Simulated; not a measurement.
## A series of single points on CoMo

System: CoMo (P-6m2, 2 atoms in the cell).
Method: Kohn-Sham DFT of a periodic cell, PBEsol, all-electron LAPW, scalar-relativistic, spin-polarised.

The 5 runs differ only in the geometry, by a strain of the cell at fixed fractional positions. Against run 3, the strain is εxy = η. The structure derives from a Materials Project entry.

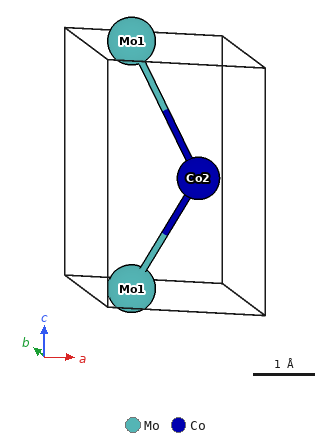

Figure 1. The structure of run 3 (ball-and-stick view of the cell of the calculation, seen slightly off an axis; atoms are numbered from 1 in the order of the input).

**Input of run 3**
```yaml
crystal:
  lattice:
    - [2.6949279053, 0.0, 0.0]
    - [-1.3474639526, 2.3338760273, 0.0]
    - [0.0, 0.0, 4.183618]
  atoms:
    - { symbol: Mo, position: [0.3333333333, 0.6666666667, 0.0], spin: 1.0 }
    - { symbol: Co, position: [0.6666666667, 0.3333333333, 0.5], spin: 2.0 }
kpoints:
  mp_grid: { grid: [11, 11, 7] }
scf:
  occupations: { method: fermi_dirac, width: 0.05 }
hamiltonian:
  xc: pbesol
  pseudopotentials: { kind: all_electron, lapw: { basis_error: 0.001 } }
magnetization:
  spin_polarized: true
output:
  forces: true
  stress: true
  eigenvalues: true
```

Command:
```bash
dft run input.yaml --threads 2 --pin off --max-ram 6144MiB --backend cpu --events-out ev --progress --plain --runs-dir out
```

Lattice vectors (Å) and fractional positions of run 3:
```
   2.694928    0.000000    0.000000
  -1.347464    2.333876    0.000000
   0.000000    0.000000    4.183618
Mo  0.333333  0.666667  0.000000
Co  0.666667  0.333333  0.500000
```

Run 4 differs from it as follows:
```diff
-    - [2.6949279053, 0.0, 0.0]
-    - [-1.3474639526, 2.3338760273, 0.0]
+    - [2.6949279053, 0.0269492791, 0.0]
+    - [-1.3241251923, 2.3204013878, 0.0]
```

**Results, with one run withheld**

```tsv
run	strain parameter η (%)	free energy per atom, from the lowest run given (meV)	pressure (GPa)
1	−2.0000	2.29	−6.65
2	−1.0000	0.55	−6.86
3	0.0000	0.00	−6.93
4	1.0000	?	?
5	2.0000	2.29	−6.65
```

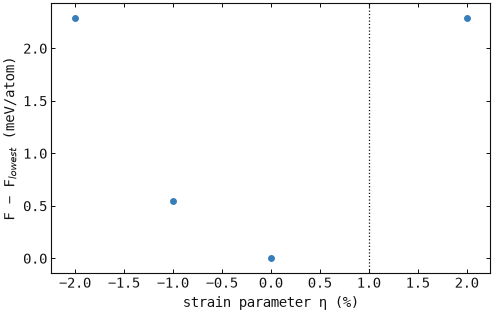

Figure 2. Free energy per atom of the runs given; the dotted line marks run 4.

What should run 4 give?

A quadratic polynomial in the coordinate, fitted to the 4 runs given, misses them by at most 0.01 meV per atom. With x = η + 0.2500, it reads F = 0.025682 − 0.28564 x + 0.57455 x² (meV per atom). At run 4 it gives 0.57 meV per atom, and the run itself gives 0.55. The fit has its minimum at η = −0.0014 %.

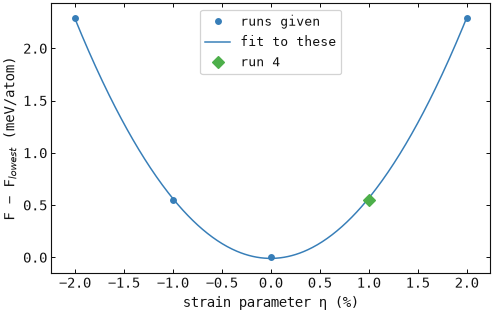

Figure 3. The fit and the withheld run.

**Output, shortened to warnings, some set-up lines, iterations and results (run 4)**
```
Basis set: ecut = 278.30972479258276 eV, 287 PW (Γ), exchange–correlation at level 2
Symmetry: 2 space group operations
k-points: 244 of 847 (time reversal used)
Initial density: superposition of atomic densities (chi_scale 0.1, normalization cell)
[...]
SCF iter   1: F=—  HF=-148002.973657 eV  |F-HF|=—  |Δ(HF+E_count)|=         —  Δρ=5.55e-2 (↑5.28e-2 ↓5.55e-2)  dr2=1.50e0  dr2_m=5.02e-1  M=0.862 μB ∫|m|=0.892 μB  β_m=0.30  …
SCF iter   2: F=—  HF=-148003.150333 eV  |F-HF|=—  |Δ(HF+E_count)|=   1.77e-1  Δρ=3.87e-2 (↑3.84e-2 ↓3.87e-2)  dr2=5.14e-1  dr2_m=2.79e-1  M=0.750 μB ∫|m|=0.810 μB  β_m=0.60  …
SCF iter   3: F=—  HF=-148003.531439 eV  |F-HF|=—  |Δ(HF+E_count)|=   3.81e-1  Δρ=2.18e-2 (↑1.44e-2 ↓2.18e-2)  dr2=7.55e-1  dr2_m=1.56e-2  M=0.519 μB ∫|m|=0.645 μB  β_m=0.51  …
SCF iter   4: F=—  HF=-148003.369651 eV  |F-HF|=—  |Δ(HF+E_count)|=   1.62e-1  Δρ=4.05e-3 (↑4.05e-3 ↓3.49e-3)  dr2=9.46e-3  dr2_m=1.25e-4  M=0.518 μB ∫|m|=0.689 μB  β_m=0.47  …
SCF iter   5: F=—  HF=-148003.361423 eV  |F-HF|=—  |Δ(HF+E_count)|=         —  Δρ=3.04e-3 (↑2.59e-3 ↓3.04e-3)  dr2=1.61e-2  dr2_m=1.31e-4  M=0.507 μB ∫|m|=0.674 μB  β_m=0.73  …
SCF iter   6: F=—  HF=-148003.363119 eV  |F-HF|=—  |Δ(HF+E_count)|=   1.70e-3  Δρ=1.65e-3 (↑1.49e-3 ↓1.65e-3)  dr2=7.27e-3  dr2_m=6.72e-6  M=0.512 μB ∫|m|=0.670 μB  β_m=0.77  …
SCF iter   7: F=—  HF=-148003.362512 eV  |F-HF|=—  |Δ(HF+E_count)|=   6.07e-4  Δρ=2.34e-4 (↑2.19e-4 ↓2.34e-4)  dr2=1.28e-4  dr2_m=1.16e-6  M=0.513 μB ∫|m|=0.670 μB  β_m=0.80  …
SCF iter   8: F=—  HF=-148003.362492 eV  |F-HF|=—  |Δ(HF+E_count)|=   2.03e-5  Δρ=1.05e-4 (↑9.77e-5 ↓1.05e-4)  dr2=1.14e-5  dr2_m=3.48e-7  M=0.514 μB ∫|m|=0.671 μB  β_m=0.90  …
SCF iter   9: F=—  HF=-148003.362492 eV  |F-HF|=—  |Δ(HF+E_count)|=   9.86e-8  Δρ=4.40e-5 (↑3.08e-5 ↓4.40e-5)  dr2=4.04e-7  dr2_m=2.70e-7  M=0.515 μB ∫|m|=0.674 μB  β_m=0.95  …
SCF iter  10: F=—  HF=-148003.362492 eV  |F-HF|=—  |Δ(HF+E_count)|=   3.79e-8  Δρ=2.37e-5 (↑1.40e-5 ↓2.37e-5)  dr2=1.42e-7  dr2_m=7.03e-8  M=0.515 μB ∫|m|=0.674 μB  β_m=0.98  …
SCF iter  11: F=—  HF=-148003.362492 eV  |F-HF|=—  |Δ(HF+E_count)|=   1.42e-8  Δρ=6.99e-6 (↑6.99e-6 ↓6.27e-6)  dr2=7.99e-9  dr2_m=8.77e-9  M=0.515 μB ∫|m|=0.675 μB  β_m=0.89  …
SCF iter  12: F=—  HF=-148003.362492 eV  |F-HF|=—  |Δ(HF+E_count)|=   2.30e-8  Δρ=2.02e-6 (↑1.82e-6 ↓2.02e-6)  dr2=4.60e-9  dr2_m=1.38e-10  M=0.516 μB ∫|m|=0.675 μB  β_m=0.94 …
SCF iter  13: F=-148003.362492 eV  HF=-148003.362492 eV  |F-HF|=4.12e-8  |Δ(HF+E_count)|=  5.82e-10  Δρ=2.44e-6 (↑2.18e-6 ↓2.44e-6)  dr2=1.40e-8  dr2_m=9.41e-12  M=0.516 μB …
SCF 1 converged in 13 iterations: F = -148003.362492 eV  dr2 = 1.40e-8
SCF converged after 13 iterations
Magnetization: 0.5156 μB (23.7578 up, 23.2422 down)
Absolute magnetization: 0.6750 μB (∫|ρ↑−ρ↓|)
Spin contamination: 0.0248 ħ² per cell (⟨S²⟩ above its minimum at these occupations)
Per-site moments (μB) at R_I (Å): [(-0.04587064496477922, 1.2990680067366158), (0.5886075928999226, 1.299942330665969)]
Free energy (F): -148003.362492 eV
Harris-Foulkes:  -148003.362492 eV  (|F-HF|=4.12e-8)
Internal energy: -148003.345498 eV  (E = F + TS)
E sigma→0 (E₀):  -148003.353995 eV
Entropy (-TS):   -0.016994 eV (-8.497 meV/atom)
Fermi energy:    21.390997 eV
--- Per-component energies (eV) ---
  E_band       = -4320.246053
  E_kinetic    = 152547.895663
  E_xc         = -4902.210576
  E_electrostatic = -295649.030584  (all electrons and nuclei)
  E_smearing   = -0.016994  (= −TS)
  E_closure    = 0.000000  (closes the sum)
  E_atoms      = -147982.992145  (free atoms, spherical and without spin; not in F)
  Σ components = -148003.362492   (vs F -148003.362492, Δ=0.00e0)
  Basis errors (estimates in eV, not in F): energy 2.4e-4 per atom: plane waves 2.0e-4 (1.0e-4 summed), levels above the bands 2.0e-99, relativity 8.2e-9, radial functions 3.8e-5, core shells 6.9e-7; eigenvalues (radial functions only) 1.5e-6; not estimated: angular momenta, meshes, grids; target …
--- Forces (eV/Å), atoms counted from 1 ---
  atom   1  Mo    -0.04930620     0.00152767     0.00000000
  atom   2  Co     0.04930529    -0.00152768     0.00000000
  max |Σ_I F_I| component: 9.18e-7 eV/Å
--- Stress (GPa, compression-positive) ---
       -7.580810      -0.759068      -0.000000
       -0.759068      -7.393428      -0.000000
       -0.000000      -0.000000      -5.594184
  P = ⅓ Tr σ = -6.8561 GPa (-68.561 kbar)
```

Time and hardware: 5 timed runs behind this (PBEsol single point; inputs of 2 atoms) took 46 s to 2.9 min of wall time each (median 2.7 min), on 2 threads of Arm Neoverse V1. The hosts were shared, and the program was a development build.
